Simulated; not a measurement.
# GdIrSi₃: which moments are parallel?

GdIrSi₃, tetragonal, space group I4mm (No. 107). Collinear spins, LDA+U. Red arrows stand for moments up, blue ones for moments down; the arrows' direction in space is only a way to draw them. Other atoms are drawn small. Thin lines mark a cell that repeats in the calculation.

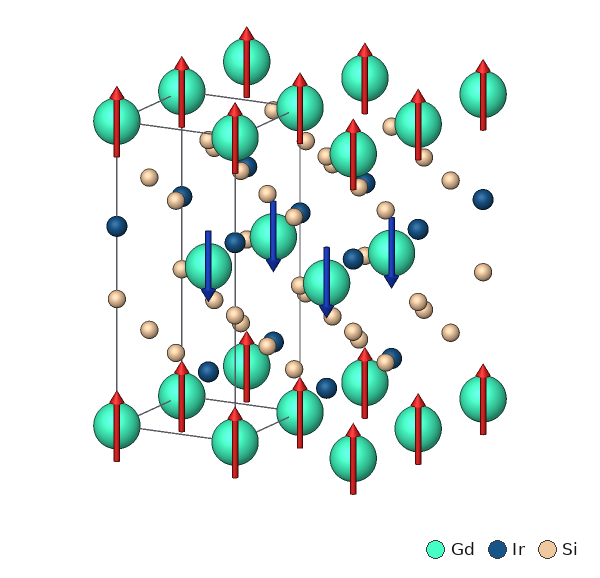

The Gd atoms carry 7.04 μB each, as the program attributes them to the atoms. Counted once each, as many moments point up as down, so the order is antiferromagnetic; the picture shows some atoms more than once. Seen from any one Gd atom, all four Gd at 4.21 Å are parallel; all eight Gd at 5.75 Å are antiparallel; all four Gd at 5.96 Å are parallel. Whether this order is the lowest in energy takes runs of other orders to tell.

Run time: 97 s on 4 threads of Arm Neoverse V2, shared host (SCF, LDA+U, spin-polarised, GdSi3Ir, 10 atoms, k-mesh 8×16×16, cutoff 420 eV).
